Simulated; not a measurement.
# HfO2: energy landscapes, part 2 of 4

The task, for HfO2: break the symmetry and see whether a relaxation comes back.

DFT PBE, scalar-relativistic, plane waves, PAW.

## 5. Relaxation of the disturbed structure

Input file input.yaml:

```yaml
crystal:
  lattice:
    - [0.0, 2.548805761, 2.548805761]
    - [2.548805761, 0.0, 2.548805761]
    - [2.548805761, 2.548805761, 0.0]
  atoms:
    - { symbol: Hf, position: [0.0688421817, -0.0463334395, -0.0464775288] }
    - { symbol: O, position: [0.3188421817, 0.2036665605, 0.2035224712] }
    - { symbol: O, position: [0.6123156367, 0.8426668791, 0.8429550575] }
basis:
  ecutwfc: 420
kpoints:
  mp_grid: { grid: [8, 8, 8] }
hamiltonian:
  xc: pbe
scf:
  occupations: { method: gaussian, width: 0.05 }
output:
  forces: true
  stress: true
  eigenvalues: true
  write_density: true
  write_potential: true
  elf: true
  volumetric_format: npy
relax:
  adjacent_minimum: "off"
  f_tol: 0.01
  max_steps: 80
  cell: { stress_tol: 0.1 }
```

Started as:

```bash
> dft run input.yaml --threads 1 --pin off --max-ram 2560MiB --backend cpu --events-out ev --progress --plain --runs-dir out
```

Log:

```text
Warning: RAYON_NUM_THREADS=1 ignored (pool sized by the plan → 1); use --threads N
Engine: dft, aarch64-unknown-linux-gnu
Pseudopotentials: kind: paw
Pseudopotential: Hf, paw, valence charge 26, recommended cutoff 420 eV (normal), Hf.paw
Pseudopotential: O, paw, valence charge 6, recommended cutoff 420 eV (normal), O.paw
Functional definition: PBE
  parameter kappa = 0.804
  parameter beta = 0.06672455060314922
  exchange = pbe_x(kappa = kappa, mu = beta*pi^2/3)
  correlation = pbe_c(beta = beta)
Crystal: 3 atoms, lattice volume = 33.116 Å³
Basis set: ecut = 420 eV, 645 PW (Γ), exchange–correlation on 50×50×50 points (8 copies of the dense FFT grid, shifted against one another)
Bands: 23, of which v1, the nominal top of the filled ones, is band 19 counted from 1 (18 counted from 0)
Symmetry: 1 space group operations
Space group: P1 (ITA 1), of the structure as read, at distance tolerance 3.2e-5 Å
k-points: 260 of 512 (time reversal used)
Non-local potential: Hf, projectors of the file, l = 0: 3, l = 1: 2, l = 2: 2, l = 3: 3
Non-local potential: O, projectors of the file, l = 0: 2, l = 1: 2, l = 2: 1
PAW form: soft (Blöchl's): semilocal exchange-correlation on the pseudo side does not see the compensation charge
PAW one-centre angular grid: Hf, 590 points (default); XC on 64 Gauss nodes
PAW one-centre angular grid: O, 110 points (default); XC on 64 Gauss nodes
Initial density: superposition of atomic densities (neutral atoms: chi_scale 0, normalization atom), corrected by the library's trained network
Initial wavefunctions: pseudopotential atomic-orbital guess
Functional: x = pbe(κ = 0.804, μ = 0.2195149727645171), c = pbe(β = 0.06672455060314922)
SCF iter   1: F=—  HF=-16856.933051 eV  |F-HF|=—  |Δ(HF+E_count)|=         —  Δρ=9.23e-3  dr2=1.44e-2  ethr=1.77e-3  ⟨swp⟩=5.6  Hψ=23861  notcnv=0
preconditioner: auto → none  [insulator: Δε(μ)=2.572 eV  Ē_g=17.861 eV  σ=0.050 eV  W_gap=1.00  n_scr=14 (ndim 8)  ℏωp=38.7 eV  f_vac=0.060  D(μ)=0.00/eV (n_scr^D=0)  ε∞_Penn≈5.7]
SCF iter   2: F=—  HF=-16856.931818 eV  |F-HF|=—  |Δ(HF+E_count)|=   1.23e-3  Δρ=4.83e-3  dr2=3.73e-3  ethr=3.79e-5  ⟨swp⟩=2.1  Hψ=12180  notcnv=0
SCF iter   3: F=—  HF=-16856.932477 eV  |F-HF|=—  |Δ(HF+E_count)|=   6.59e-4  Δρ=3.30e-3  dr2=2.83e-3  ethr=9.82e-6  ⟨swp⟩=2.0  Hψ=10874  notcnv=0
SCF iter   4: F=—  HF=-16856.932069 eV  |F-HF|=—  |Δ(HF+E_count)|=   4.08e-4  Δρ=5.13e-4  dr2=4.17e-5  ethr=7.46e-6  ⟨swp⟩=2.0  Hψ=8496  notcnv=0
SCF iter   5: F=—  HF=-16856.932075 eV  |F-HF|=—  |Δ(HF+E_count)|=   6.61e-6  Δρ=1.87e-4  dr2=5.93e-6  ethr=1.10e-7  ⟨swp⟩=2.0  Hψ=10926  notcnv=0
SCF iter   6: F=—  HF=-16856.932074 eV  |F-HF|=—  |Δ(HF+E_count)|=   7.45e-7  Δρ=4.75e-5  dr2=2.94e-7  ethr=1.56e-8  ⟨swp⟩=2.0  Hψ=10920  notcnv=0
SCF iter   7: F=-16856.932075 eV  HF=-16856.932075 eV  |F-HF|=1.08e-8  |Δ(HF+E_count)|=   2.75e-7  Δρ=1.62e-5  dr2=5.78e-8  ethr=2.63e-10  ⟨swp⟩=9.9  Hψ=48492  notcnv=0
SCF 1 converged in 7 iterations: F = -16856.932075 eV  dr2 = 5.78e-8
relax step   1: F+E_penalty+E_count = -16856.93207467 eV  Δ(F+E_penalty+E_count) = +0.000e0 eV  max|allowed force component| = 1.224e1 eV/Å  Δτ_max = 0.0000 Å  P = +56.707 GPa  Ω = 33.116 Å³  (7 SCF iters, dr2 threshold 1.00e-7 eV, accepted)
Crystal: 3 atoms, lattice volume = 34.472 Å³
Basis set: ecut = 420 eV, 671 PW (Γ), exchange–correlation on 50×50×50 points (8 copies of the dense FFT grid, shifted against one another)
Initial density: handed on by an earlier stage of this run
Initial wavefunctions: those handed on with the density
iter 1 solved again at ethr=4.96e-4 eV; its pass at ethr=3.10e-3 eV (dr2=1.88e-1 eV) is discarded
SCF iter   1: F=—  HF=-16860.227616 eV  |F-HF|=—  |Δ(HF+E_count)|=         —  Δρ=2.76e-2  dr2=1.90e-1  ethr=4.96e-4  ⟨swp⟩=1.0  Hψ=35697  notcnv=0
preconditioner: auto → none  [insulator: Δε(μ)=3.929 eV  Ē_g=17.779 eV  σ=0.050 eV  W_gap=1.00  n_scr=14 (ndim 8)  ℏωp=37.9 eV  f_vac=0.080  D(μ)=0.00/eV (n_scr^D=0)  ε∞_Penn≈5.6]
SCF iter   2: F=—  HF=-16860.188745 eV  |F-HF|=—  |Δ(HF+E_count)|=   3.89e-2  Δρ=1.58e-2  dr2=5.03e-2  ethr=4.96e-4  ⟨swp⟩=3.1  Hψ=12227  notcnv=0
SCF iter   3: F=—  HF=-16860.183758 eV  |F-HF|=—  |Δ(HF+E_count)|=   4.99e-3  Δρ=8.89e-3  dr2=1.89e-2  ethr=1.32e-4  ⟨swp⟩=2.0  Hψ=10963  notcnv=0
SCF iter   4: F=—  HF=-16860.180551 eV  |F-HF|=—  |Δ(HF+E_count)|=   3.21e-3  Δρ=2.15e-3  dr2=6.00e-4  ethr=4.98e-5  ⟨swp⟩=2.0  Hψ=9830  notcnv=0
SCF iter   5: F=—  HF=-16860.180767 eV  |F-HF|=—  |Δ(HF+E_count)|=   2.16e-4  Δρ=1.21e-3  dr2=3.58e-4  ethr=1.58e-6  ⟨swp⟩=2.0  Hψ=10276  notcnv=0
SCF iter   6: F=—  HF=-16860.180732 eV  |F-HF|=—  |Δ(HF+E_count)|=   3.52e-5  Δρ=3.04e-4  dr2=1.21e-5  ethr=9.43e-7  ⟨swp⟩=2.0  Hψ=9459  notcnv=0
SCF iter   7: F=—  HF=-16860.180738 eV  |F-HF|=—  |Δ(HF+E_count)|=   6.12e-6  Δρ=7.81e-5  dr2=5.80e-7  ethr=3.18e-8  ⟨swp⟩=2.0  Hψ=8084  notcnv=0
SCF iter   8: F=-16860.180738 eV  HF=-16860.180738 eV  |F-HF|=2.89e-9  |Δ(HF+E_count)|=   2.43e-7  Δρ=1.63e-5  dr2=2.44e-8  ethr=7.89e-10  ⟨swp⟩=10.0  Hψ=48583  notcnv=0
SCF 2 converged in 8 iterations: F = -16860.180738 eV  dr2 = 2.44e-8
  Residual-converged pass: ⟨swp⟩=1.0  Hψ=7022  notcnv=0  max |occ|·‖R‖ = 7.0e-9 eV (tolerance 1.0e-8 eV)  dr2=2.44e-8  dr2_onsite=2.25e-8  max |Δocc| = 0.0e0
relax step   2: F+E_penalty+E_count = -16860.18073831 eV  Δ(F+E_penalty+E_count) = -3.249e0 eV  max|allowed force component| = 5.027e0 eV/Å  Δτ_max = 0.1909 Å  P = +12.195 GPa  Ω = 34.472 Å³  energy of the carried Pulay correction = -1.118e-2 eV  (8 SCF iters, dr2 threshold 3.00e-7 eV, accepted)
Crystal: 3 atoms, lattice volume = 32.998 Å³
Basis set: ecut = 420 eV, 635 PW (Γ), exchange–correlation on 50×50×50 points (8 copies of the dense FFT grid, shifted against one another)
iter 1 solved again at ethr=3.51e-4 eV; its pass at ethr=3.10e-3 eV (dr2=1.34e-1 eV) is discarded
SCF iter   1: F=—  HF=-16861.146003 eV  |F-HF|=—  |Δ(HF+E_count)|=         —  Δρ=2.83e-2  dr2=1.36e-1  ethr=3.51e-4  ⟨swp⟩=1.8  Hψ=39743  notcnv=0
preconditioner: auto → none  [insulator: Δε(μ)=3.938 eV  Ē_g=18.149 eV  σ=0.050 eV  W_gap=1.00  n_scr=14 (ndim 8)  ℏωp=38.8 eV  f_vac=0.065  D(μ)=0.00/eV (n_scr^D=0)  ε∞_Penn≈5.6]
SCF iter   2: F=—  HF=-16861.111701 eV  |F-HF|=—  |Δ(HF+E_count)|=   3.43e-2  Δρ=1.33e-2  dr2=1.97e-2  ethr=3.51e-4  ⟨swp⟩=3.0  Hψ=12705  notcnv=0
SCF iter   3: F=—  HF=-16861.111140 eV  |F-HF|=—  |Δ(HF+E_count)|=   5.61e-4  Δρ=7.09e-3  dr2=8.29e-3  ethr=5.18e-5  ⟨swp⟩=2.0  Hψ=11003  notcnv=0
SCF iter   4: F=—  HF=-16861.109930 eV  |F-HF|=—  |Δ(HF+E_count)|=   1.21e-3  Δρ=2.50e-3  dr2=7.69e-4  ethr=2.18e-5  ⟨swp⟩=2.0  Hψ=10778  notcnv=0
SCF iter   5: F=—  HF=-16861.110049 eV  |F-HF|=—  |Δ(HF+E_count)|=   1.19e-4  Δρ=9.07e-4  dr2=1.86e-4  ethr=2.02e-6  ⟨swp⟩=2.0  Hψ=10834  notcnv=0
SCF iter   6: F=—  HF=-16861.110039 eV  |F-HF|=—  |Δ(HF+E_count)|=   1.03e-5  Δρ=3.06e-4  dr2=1.18e-5  ethr=4.88e-7  ⟨swp⟩=2.4  Hψ=9863  notcnv=0
SCF iter   7: F=—  HF=-16861.110043 eV  |F-HF|=—  |Δ(HF+E_count)|=   4.02e-6  Δρ=7.81e-5  dr2=8.63e-7  ethr=3.11e-8  ⟨swp⟩=2.0  Hψ=10801  notcnv=0
SCF iter   8: F=-16861.110043 eV  HF=-16861.110043 eV  |F-HF|=7.47e-9  |Δ(HF+E_count)|=   1.54e-7  Δρ=1.69e-5  dr2=4.94e-8  ethr=7.89e-10  ⟨swp⟩=12.4  Hψ=63450  notcnv=0
SCF 3 converged in 8 iterations: F = -16861.110043 eV  dr2 = 4.94e-8
relax step   3: F+E_penalty+E_count = -16861.11004279 eV  Δ(F+E_penalty+E_count) = -9.293e-1 eV  max|allowed force component| = 2.138e0 eV/Å  Δτ_max = 0.1957 Å  P = +8.924 GPa  Ω = 32.998 Å³  energy of the carried Pulay correction = +9.987e-4 eV  (8 SCF iters, dr2 threshold 3.00e-7 eV, accepted)
[... 12 lines left out ...]
relax step   4: F+E_penalty+E_count = -16861.40215262 eV  Δ(F+E_penalty+E_count) = -2.921e-1 eV  max|allowed force component| = 3.242e-2 eV/Å  Δτ_max = 0.1304 Å  P = -2.240 GPa  Ω = 33.481 Å³  energy of the carried Pulay correction = -3.056e-3 eV  (7 SCF iters, dr2 threshold 3.00e-7 eV, accepted)
[... 9 lines left out ...]
relax step   5: F+E_penalty+E_count = -16861.40974172 eV  Δ(F+E_penalty+E_count) = -7.589e-3 eV  max|allowed force component| = 1.929e-3 eV/Å  Δτ_max = 0.0060 Å  P = +0.063 GPa  Ω = 33.169 Å³  energy of the carried Pulay correction = -4.453e-4 eV  (5 SCF iters, dr2 threshold 3.00e-7 eV, accepted)
[... 9 lines left out ...]
relax step   6: F+E_penalty+E_count = -16861.40970202 eV  Δ(F+E_penalty+E_count) = +3.970e-5 eV  max|allowed force component| = 1.463e-4 eV/Å  Δτ_max = 0.0006 Å  P = +0.003 GPa  Ω = 33.177 Å³  energy of the carried Pulay correction = -5.103e-4 eV  (4 SCF iters, dr2 threshold 1.05e-7 eV, accepted)
[... 8 lines left out ...]
relax step   7: F+E_penalty+E_count = -16861.41011240 eV  Δ(F+E_penalty+E_count) = -4.104e-4 eV  max|allowed force component| = 1.582e-4 eV/Å  Δτ_max = 0.0000 Å  P = -0.452 GPa  Ω = 33.177 Å³  stress off target by 4.64e-1 GPa  SCF on the basis re-selected at this cell (its energy is not comparable with the rows above)  (5 SCF iters)
[... 9 lines left out ...]
relax step   8: F+E_penalty+E_count = -16861.41051101 eV  Δ(F+E_penalty+E_count) = -3.986e-4 eV  max|allowed force component| = 4.116e-4 eV/Å  Δτ_max = 0.0001 Å  P = -0.006 GPa  Ω = 33.119 Å³  energy of the carried Pulay correction = +3.151e-4 eV  (4 SCF iters, dr2 threshold 3.00e-7 eV, accepted)
iter 1 solved again at ethr=2.92e-8 eV; its pass at ethr=3.10e-3 eV (dr2=1.11e-5 eV) is discarded
SCF iter   1: F=—  HF=-16861.410321 eV  |F-HF|=—  |Δ(HF+E_count)|=         —  Δρ=1.79e-5  dr2=5.67e-8  ethr=2.92e-8  ⟨swp⟩=3.2  Hψ=40695  notcnv=0
preconditioner: auto → none  [insulator: Δε(μ)=3.746 eV  Ē_g=18.203 eV  σ=0.050 eV  W_gap=1.00  n_scr=14 (ndim 8)  ℏωp=38.7 eV  f_vac=0.071  D(μ)=0.00/eV (n_scr^D=0)  ε∞_Penn≈5.5]
SCF iter   2: F=—  HF=-16861.410425 eV  |F-HF|=—  |Δ(HF+E_count)|=   1.04e-4  Δρ=1.32e-5  dr2=5.99e-8  ethr=1.49e-10  ⟨swp⟩=2.8  Hψ=11434  notcnv=0
SCF iter   3: F=—  HF=-16861.410425 eV  |F-HF|=—  |Δ(HF+E_count)|=   1.31e-8  Δρ=5.28e-6  dr2=4.15e-9  ethr=1.49e-10  ⟨swp⟩=2.8  Hψ=10091  notcnv=0
SCF iter   4: F=—  HF=-16861.410425 eV  |F-HF|=—  |Δ(HF+E_count)|=   4.28e-9  Δρ=1.49e-6  dr2=7.14e-10  ethr=1.09e-11  ⟨swp⟩=2.0  Hψ=10915  notcnv=0
SCF iter   5: F=-16861.410425 eV  HF=-16861.410425 eV  |F-HF|=1.46e-11  |Δ(HF+E_count)|=  1.27e-10  Δρ=5.05e-7  dr2=5.65e-11  ethr=1.00e-12  ⟨swp⟩=5.1  Hψ=35391  notcnv=0
SCF 9 converged in 5 iterations: F = -16861.410425 eV  dr2 = 5.65e-11
relax step   9: F+E_penalty+E_count = -16861.41042507 eV  Δ(F+E_penalty+E_count) = +8.595e-5 eV  max|allowed force component| = 4.083e-4 eV/Å  Δτ_max = 0.0000 Å  P = -0.023 GPa  Ω = 33.119 Å³  stress off target by 2.62e-2 GPa  SCF on the basis re-selected at this cell (its energy is not comparable with the rows above)  (5 SCF iters)
basis re-selected at this cell: Δ(F+E_penalty+E_count) = +8.595e-5 eV, ΔP = -0.017 GPa vs the last step (what re-selecting the basis moved, of the pressure what is left beyond the Pulay correction that the steps carried, after the strain that the cell walked since its last selection, with what the two solves' SCF thresholds leave and, on support functions, any second-order correction that the steps lacked; it is no measure of the basis error at this ecutwfc). This SCF's stress stands 2.62e-2 GPa from its target on what of the cell is left free (relax.cell.stress_tol is 1.00e-1 GPa) and its largest allowed force component is 4.08e-4 eV/Å (relax.f_tol is 1.00e-2 eV/Å): within both
SCF converged after 5 iterations
Free energy (F): -16861.410425 eV
Harris-Foulkes:  -16861.410425 eV  (|F-HF|=1.46e-11)
Internal energy: -16861.410425 eV  (E = F + TS)
E sigma→0 (E₀):  -16861.410425 eV
Fermi energy:    17.600409 eV
--- Per-component energies (eV) ---
  E_band       = 40.146145
  E_kinetic    = 770.752805
  E_local      = -5782.716699  (includes V_loc(G=0)·N_el)
  E_nonlocal   = -1147.445863
  E_hartree    = 2649.180244
  E_xc         = -447.577412
  E_vxc        = -454.591194  (∫ρ·V_xc dr)
  E_paw        = -7242.406857  (= ΣΔE_a)
  E_vpaw       = 1355.781836  (= ΣTr[D̂ρ^β])
  E_aug_tail   = 0.005008  (compensation charges beyond the density's cutoff)
  E_ewald      = -5661.201651
  E_smearing   = -0.000000  (= −TS)
  E_closure    = 0.000000  (closes the sum)
  Σ components = -16861.410425   (vs F -16861.410425, Δ=0.00e0)
--- Forces (eV/Å), atoms counted from 1 ---
  atom   1  Hf     0.00040833     0.00030350     0.00029669
  atom   2  O     -0.00040582    -0.00011339    -0.00011050
  atom   3  O     -0.00000250    -0.00019007    -0.00018618
  max |Σ_I F_I| component: 3.77e-8 eV/Å
--- Stress (GPa, compression-positive) ---
       -0.019409       0.000253       0.000257
        0.000253      -0.025278       0.000886
        0.000257       0.000886      -0.025266
  P = ⅓ Tr σ = -0.0233 GPa (-0.233 kbar)
--- Band table (eV; the first three rows and the last of 260) ---
  k-point 0: bands = ["-45.3823", "-13.9121", "-13.9121", "-13.9121", "-2.9449", "-0.1638", "4.7207", "4.7207", "4.7208", "4.7841", "4.7841", "4.7841", "4.9837", "10.4358", "10.4359", "10.4360", "15.1166", "15.1167", "15.1168", "19.5735", "19.5736", "21.3837", "25.9596"]
  k-point 1: bands = ["-45.3805", "-13.9760", "-13.9191", "-13.9191", "-2.7466", "-0.3009", "4.7238", "4.7238", "4.7246", "4.7788", "4.7788", "4.7843", "4.9403", "10.5865", "10.5866", "10.8529", "14.6575", "14.8378", "14.8379", "19.8513", "19.8513", "21.9950", "25.2849"]
  k-point 2: bands = ["-45.3759", "-14.1247", "-13.9359", "-13.9359", "-2.2755", "-0.5852", "4.7298", "4.7298", "4.7364", "4.7683", "4.7683", "4.7846", "4.8628", "10.9564", "10.9564", "11.8164", "13.7473", "14.3242", "14.3242", "20.2681", "20.2681", "22.6508", "24.7756"]
  k-point 259: bands = ["-45.3695", "-14.3229", "-13.9595", "-13.9595", "-1.7472", "-0.7543", "4.7303", "4.7303", "4.7528", "4.7641", "4.7641", "4.7851", "4.8044", "11.4568", "11.4568", "12.6547", "13.0402", "13.9076", "13.9078", "20.2798", "20.2799", "22.5719", "24.6880"]
--- Relaxed structure (7 steps of the walk, 7 accepted, 2 SCFs on fresh bases) ---
  F+E_penalty+E_count = -16861.41042507 eV   max|allowed force component| = 4.083e-4 eV/Å   (the final SCF, on the basis selected at the relaxed cell)
  cell:  # Å, volume = 33.1188 Å³
    - [-4.802318783597656e-6, 2.548853827388925, 2.5488537582665454]
    - [2.548849320980257, -3.3538490220092536e-5, 2.548882494437982]
    - [2.5488493702320074, 2.548882612812112, -3.358774197058683e-5]
  atoms:
    - { symbol: Hf, position: [-5.3878730122237756e-6, -1.12781121894334e-5, -1.1659624827084694e-5] }
    - { symbol: O, position: [0.2499983295310042, 0.2500094714505968, 0.2500096567928669] }
    - { symbol: O, position: [0.7500070584420082, 0.7500018067615926, 0.7500020027319599] }
```

It took 3.2 min on 1 thread of Arm Neoverse V2, shared host; peak memory 0.49 GiB.

The steps of the relaxation:

| step | E - E(step 1) (eV/cell) | largest force component (eV/Å) | pressure (GPa) | volume (Å³) |
| --- | --- | --- | --- | --- |
| 1 | 0.0000 | 12.2386 | 56.71 | 33.12 |
| 2 | -3.2487 | 5.0274 | 12.20 | 34.47 |
| 3 | -4.1780 | 2.1381 | 8.92 | 33.00 |
| 4 | -4.4701 | 0.0324 | -2.24 | 33.48 |
| 5 | -4.4777 | 0.0019 | 0.06 | 33.17 |
| 6 | -4.4776 | 0.0001 | 0.00 | 33.18 |
| 7 | -4.4780 | 0.0002 | -0.45 | 33.18 |
| 8 | -4.4784 | 0.0004 | -0.01 | 33.12 |
| 9 | -4.4783 | 0.0004 | -0.02 | 33.12 |

Step 1 is the start. Steps 7, 9 each repeat the geometry before them on a plane-wave basis chosen anew, so the energy can jump there without any move.

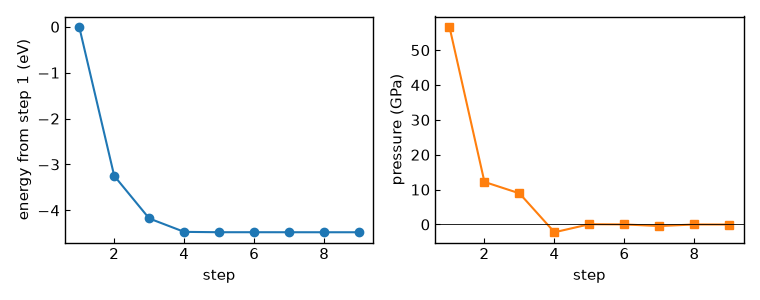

Energy and pressure along the relaxation.

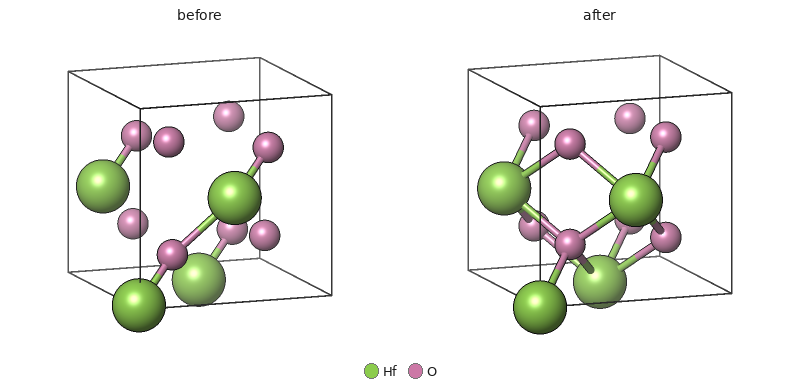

Before and after, at one scale.

Lengths and angles in the start's conventional setting:

|  | before | after | change |
| --- | --- | --- | --- |
| a (Å) | 6.243 | 6.243 | 0.0 % |
| b (Å) | 3.605 | 3.605 | 0.0 % |
| c (Å) | 3.605 | 3.605 | 0.0 % |
| volume (Å³/atom) | 11.04 | 11.04 | 0.0 % |
| shortest distance (Å) | 1.659 | 2.207 | +33.1 % |
| space group (0.01 Å) | Cm | Fm-3m | changed |

The maps below are laid out on this run's own conventional cell (a, b, c = 5.098, 5.098, 5.098 Å).

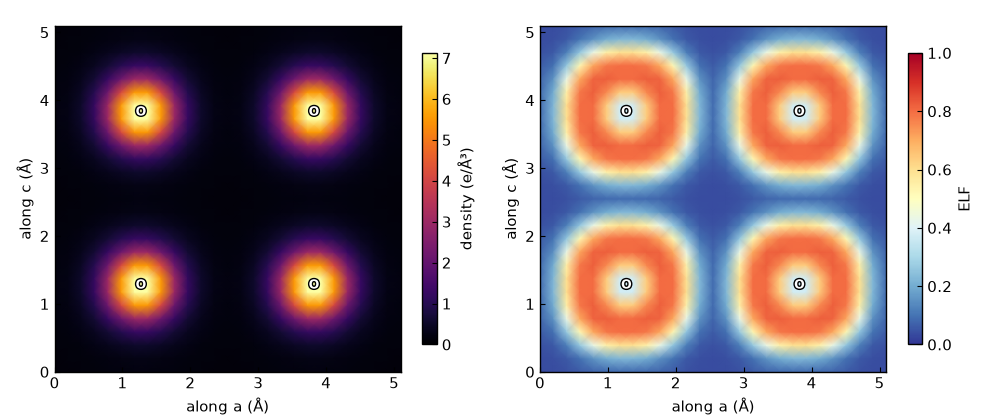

Density (left) and ELF (right) in a lattice plane of the grid's cell (edges 5.10 and 5.10 Å, at 0.250 of the third edge), which holds O. Only atoms in the plane are labelled. Both are smooth fields of the valence electrons: close to the nuclei they are not physical.

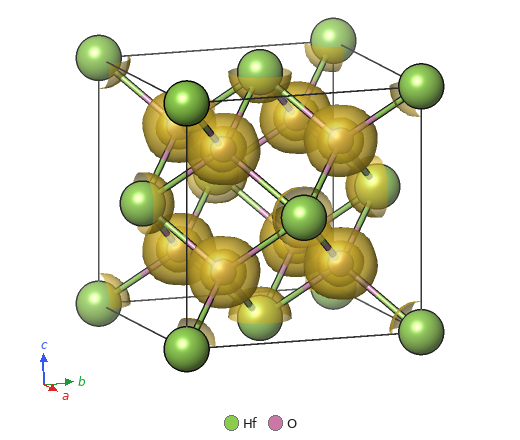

Surface of ELF = 0.78, drawn in one cell.

Outside the cores ELF peaks at 0.84 in the shell around O, 0.6 Å from O.

## 6. Changed: eigensolver.kind davidson, chi_scale 0.1

Input file input.yaml:

```yaml
crystal:
  lattice:
    - [-4.8023e-06, 2.5488538274, 2.5488537583]
    - [2.548849321, -3.35385e-05, 2.5488824944]
    - [2.5488493702, 2.5488826128, -3.35877e-05]
  atoms:
    - { symbol: Hf, position: [-5.3879e-06, -1.12781e-05, -1.16596e-05] }
    - { symbol: O, position: [0.2499983295, 0.2500094715, 0.2500096568] }
    - { symbol: O, position: [0.7500070584, 0.7500018068, 0.7500020027] }
basis:
  ecutwfc: 420
kpoints:
  mp_grid: { grid: [8, 8, 8] }
hamiltonian:
  xc: pbe
scf:
  occupations: { method: gaussian, width: 0.05 }
  eigensolver: { kind: davidson }
  initial_density: { chi_scale: 0.1 }
output:
  forces: true
  eigenvalues: true
  stress: true
```

Started as:

```bash
> dft run input.yaml --threads 1 --pin off --max-ram 2560MiB --backend cpu --events-out ev --progress --plain --runs-dir out
```

Log (excerpt; [...] marks lines left out):

```text
Warning: the atoms were moved onto the symmetric positions of the space group found under crystal.symmetry.tolerance 1.0e-5 (fractional; no operation is sought that the atoms, as they stand in a round, miss by more than twice it, and no atom is moved by as much as it), and the run uses [...]
Warning: 4 symmetry operations that the atoms keep within the bar at which the run's group was sought (crystal.symmetry.tolerance 1.0e-5, or twice it) were not taken beside the 2 unitary ones that the detection took (of a slab, those that keep its plane). If the more symmetric cell is [...]
Warning: RAYON_NUM_THREADS=1 ignored (pool sized by the plan → 1); use --threads N
[...]
[... 1 set-up line as earlier in the session ...]
[...]
SCF converged after 9 iterations
Free energy (F): -16861.410425 eV
[...]
E sigma→0 (E₀):  -16861.410425 eV
Fermi energy:    17.600415 eV
[...]
--- Forces (eV/Å), atoms counted from 1 ---
  atom   1  Hf     0.00040845     0.00030107     0.00030107
  atom   2  O     -0.00040566    -0.00011199    -0.00011199
  atom   3  O     -0.00000262    -0.00018802    -0.00018802
[...]
--- Stress (GPa, compression-positive) ---
       -0.019569       0.000255       0.000255
        0.000255      -0.025432       0.000889
        0.000255       0.000889      -0.025432
  P = ⅓ Tr σ = -0.0235 GPa (-0.235 kbar)
--- Band table (eV; the first three rows and the last of 150) ---
[... band rows left out ...]
[...]
```

It took 19 s on 1 thread of Arm Neoverse V2, shared host; peak memory 0.33 GiB.

| run | ending | energy change | pressure (GPa) | gap (eV) | force (eV/Å) | cycles | time |
| --- | --- | --- | --- | --- | --- | --- | --- |
| step 5 | converged | 0 | 0.0 | 3.75 | 0.00 | - | 3.2 min |
| variant | converged | 0.0 meV/atom | 0.0 | 3.75 | 0.00 | 9 | 19 s |

With the changed solver and start the energy agrees within 0.5 meV/atom.

(Continued in part 3 of 4.)
